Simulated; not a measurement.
# Energy of NaCl along an even scaling of the cell

System: NaCl (Fm-3m, 2 atoms in the cell).
Method: Hartree–Fock for a periodic cell, built-in PAW, no spin polarisation.

The 5 runs differ only in the geometry, by an even scaling of the cell at fixed fractional positions. The structure derives from a Materials Project entry.

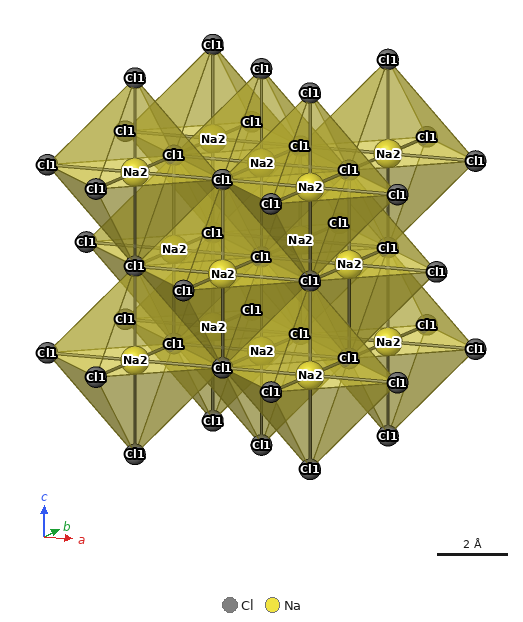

Figure 1. The structure of run 3 (polyhedral view of the cell 4 times as large as that of the calculation, set on its symmetry axes, seen slightly off an axis; polyhedra are completed across the faces of the cell; atoms are numbered from 1 in the order of the input).

### Input of run 3
```yaml
crystal:
  lattice:
    - [0.0, 2.7753105505, 2.7753105505]
    - [2.7753105505, 0.0, 2.7753105505]
    - [2.7753105505, 2.7753105505, 0.0]
  atoms:
    - { symbol: Cl, position: [0.5, 0.5, 0.5] }
    - { symbol: Na, position: [0.0, 0.0, 0.0] }
hamiltonian:
  xc: hf
  pseudopotentials: { kind: paw }
kpoints:
  mp_grid: { grid: [4, 4, 4] }
scf:
  occupations: { method: fermi_dirac, width: 0.05 }
output:
  forces: true
  stress: true
  eigenvalues: true
```

Command:
```bash
dft run input.yaml --threads 2 --pin off --max-ram 5632MiB --backend cpu --events-out ev --progress --plain --runs-dir out
```

Run 2 differs from it as follows:
```diff
-    - [0.0, 2.7753105505, 2.7753105505]
-    - [2.7753105505, 0.0, 2.7753105505]
-    - [2.7753105505, 2.7753105505, 0.0]
+    - [0.0, 2.7563009776, 2.7563009776]
+    - [2.7563009776, 0.0, 2.7563009776]
+    - [2.7563009776, 2.7563009776, 0.0]
```

### Results, with one run withheld

```tsv
run	volume per atom (Å³)	free energy per atom, from the lowest run given (meV)	pressure (GPa)	gap on the mesh (eV)
1	20.504	47.39	5.25	14.29
2	20.940	?	?	?
3	21.376	23.69	3.53	14.04
4	21.813	15.11	2.80	13.92
5	23.121	0.00	1.01	13.59
```

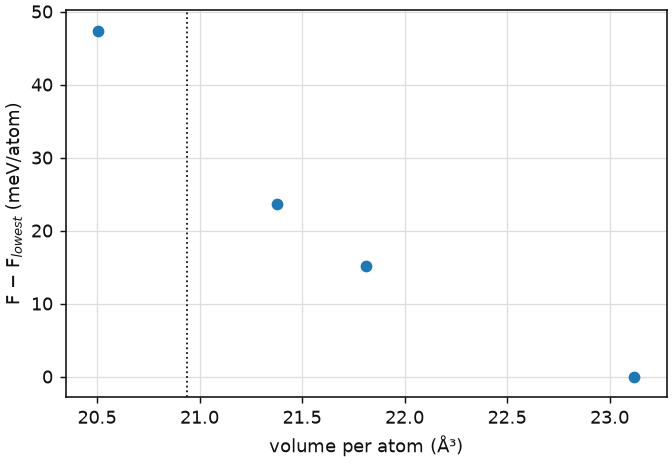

Figure 2. Free energy per atom of the runs given; the dotted line marks run 2.

Fit the runs given and predict run 2.

A quadratic polynomial in V^(−2/3) (the Birch–Murnaghan form), fitted to the 4 runs given, misses them by at most 0.02 meV per atom. With x = V^(−2/3) − 0.12866 Å⁻², it reads F = 17.715 + 4786.3 x + 2.8162e+05 x² (meV per atom). At run 2 it gives 34.40 meV per atom, and the run itself gives 34.37. The slope of the fit gives a pressure −dF/dV of 4.34 GPa there, and the run prints 4.35 GPa. The fit has no minimum inside this range. The gap on the mesh goes, without turning, from 14.29 eV in run 1 to 13.59 eV in run 5; run 2 has 14.16 eV. These are gaps of this functional on this mesh, which can miss the band edges; they aren't the measured gap.

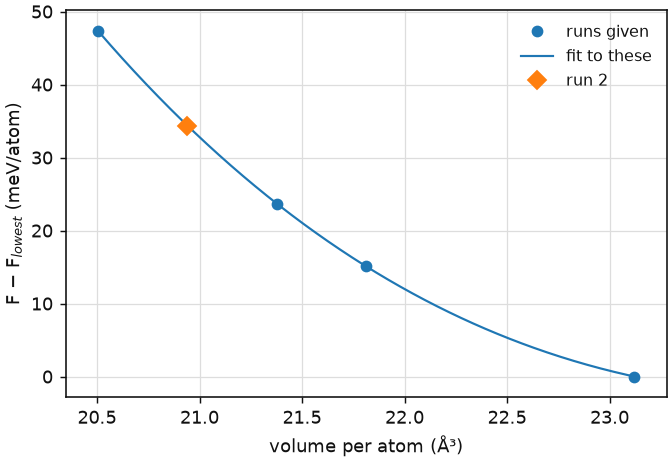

Figure 3. The fit and the withheld run.

### Output, shortened to warnings, some set-up lines, iterations and results (run 2)
```
Warning: output.stress: scf.convergence.dr2_threshold = 1e-7 eV (the SCF's general default) is looser than the 2e-10 eV advised for a printed stress (1e-10 eV for each atom of the cell: 2). What an SCF threshold leaves in a stress goes as its square root, and in the free energy as the threshold itself, and one threshold admits the most on a small cell: of the crystals measured, under no hybrid …
Warning: output.stress: scf.exx.energy_threshold = 1e-6 eV is looser than the 2e-8 eV advised for a stress under a hybrid functional (1e-8 eV for each atom of the cell: 2). Every SCF of the exchange loop can meet its threshold on dr2 while the loop round them stops early: no threshold on dr2 bounds what that leaves in the stress. Set scf.exx.energy_threshold to 2e-8 eV or tighter. The threshold …
Basis set: ecut = 420 eV, 869 PW (Γ)
Symmetry: 48 space group operations
k-points: 8 of 64
Initial density: superposition of atomic densities (neutral atoms: chi_scale 0, normalization atom), corrected by the library's trained network
[...]
SCF iter   1: F=—  HF=-2540.614343 eV  |F-HF|=—  |Δ(HF+E_count)|=         —  Δρ=4.79e-3  dr2=5.89e-3  ethr=1.77e-3  ⟨swp⟩=10.2  Hψ=463  notcnv=0
SCF iter   2: F=-2540.611025 eV  HF=-2540.611012 eV  |F-HF|=1.23e-5  |Δ(HF+E_count)|=   3.33e-3  Δρ=5.55e-4  dr2=6.46e-5  ethr=4.02e-7  ⟨swp⟩=2.0  Hψ=423  notcnv=0
SCF 1 stopped early in 2 iterations: F = -2540.611025 eV  dr2 = 6.46e-5
SCF iter   1: F=—  HF=-2546.052835 eV  |F-HF|=—  |Δ(HF+E_count)|=         —  Δρ=1.44e-2  dr2=4.33e-2  ethr=4.04e-6  ⟨swp⟩=5.8  Hψ=428  notcnv=0
SCF iter   2: F=—  HF=-2546.020025 eV  |F-HF|=—  |Δ(HF+E_count)|=   3.28e-2  Δρ=4.31e-3  dr2=2.90e-2  ethr=4.04e-6  ⟨swp⟩=4.0  Hψ=286  notcnv=0
[... 11 lines ...]
SCF iter   1: F=—  HF=-2546.101474 eV  |F-HF|=—  |Δ(HF+E_count)|=         —  Δρ=4.66e-5  dr2=4.30e-7  ethr=3.35e-7  ⟨swp⟩=2.9  Hψ=201  notcnv=0
SCF iter   2: F=—  HF=-2546.101474 eV  |F-HF|=—  |Δ(HF+E_count)|=   1.98e-7  Δρ=2.64e-5  dr2=1.19e-7  ethr=2.17e-9  ⟨swp⟩=3.2  Hψ=210  notcnv=0
SCF iter   3: F=—  HF=-2546.101474 eV  |F-HF|=—  |Δ(HF+E_count)|=   7.55e-8  Δρ=1.06e-5  dr2=3.02e-8  ethr=7.28e-10  ⟨swp⟩=3.0  Hψ=203  notcnv=0
SCF iter   4: F=-2546.101474 eV  HF=-2546.101474 eV  |F-HF|=3.99e-9  |Δ(HF+E_count)|=   2.15e-8  Δρ=3.57e-6  dr2=2.73e-9  ethr=1.30e-10  ⟨swp⟩=3.0  Hψ=196  notcnv=0
SCF 4 converged in 4 iterations: F = -2546.101474 eV  dr2 = 2.73e-9
  Residual-converged pass: ⟨swp⟩=2.4  Hψ=164  notcnv=0  max |occ|·‖R‖ = 1.7e-6 eV (tolerance 2.4e-6 eV)  dr2=2.76e-9  dr2_onsite=2.05e-9  max |Δocc| = 0.0e0
hybrid outer 3: dexx = +3.907e-7 eV, tail = 4.23e-8 eV, Δε = 1.10e-3 eV (about 1.27e-4 eV left of the loop's levels), ΔF = 8.55e-30 eV/Å (tail 1.02e-29)
hybrid SCF converged: 3 outer / 15 inner (+2 warm-up), last move |dexx| = 3.91e-7 eV, tail = 4.23e-8 eV
Stability not checked: this state was not tested for a lower state beside it, because the functional holds exact exchange (a hybrid, or Hartree-Fock), whose exchange loop this test does not read (fock_operator; see scf.lower_state_search)
Free energy (F): -2546.101474 eV
Frozen-core exchange: fock
Harris-Foulkes:  -2546.101474 eV  (|F-HF|=3.99e-9)
Internal energy: -2546.101474 eV  (E = F + TS)
E sigma→0 (E₀):  -2546.101474 eV
Fermi energy:    4.328291 eV
--- Per-component energies (eV) ---
  E_band       = -385.585326
  E_kinetic    = 284.536804
  E_local      = -1496.708535  (includes V_loc(G=0)·N_el)
  E_nonlocal   = 139.803760
  E_hartree    = 530.937070
  E_xc         = 0.000000
  E_vxc        = 0.000000  (∫ρ·V_xc dr)
  E_exx        = -261.930837  (= α·E_x^exact, valence–valence)
  E_paw        = -784.479333  (= ΣΔE_a)
  E_vpaw       = 148.769825  (= ΣTr[D̂ρ^β])
  E_aug_tail   = 0.000079  (compensation charges beyond the density's cutoff)
  E_ewald      = -957.788468
  E_core_change = -0.472006  (= ΣΔE_core)
  E_smearing   = -0.000000  (= −TS)
  E_closure    = -0.000007  (closes the sum)
  Σ components = -2546.101474   (vs F -2546.101474, Δ=0.00e0)
--- Forces (eV/Å), atoms counted from 1 ---
  atom   1  Cl     0.00000000    -0.00000000     0.00000000
  atom   2  Na    -0.00000000     0.00000000     0.00000000
  max |Σ_I F_I| component: 7.05e-30 eV/Å
--- Stress (GPa, compression-positive) ---
        4.346024       0.000000       0.000000
       -0.000000       4.346024      -0.000000
        0.000000       0.000000       4.346024
  P = ⅓ Tr σ = 4.3460 GPa (43.460 kbar)
```

Warnings of the run: the exchange loop's threshold is looser than advised for the stress; the SCF threshold is looser than advised for the printed stress. Points of doubt noted for this run: forces on files of another functional.

Cost: 5 timed runs behind this (HF single point; inputs of 2 atoms) needed 5.2 to 7.5 s of wall time each (median 5.9 s), on 2 threads of AMD EPYC 7B13 (Zen 3). The hosts were shared, and the program was a development build.
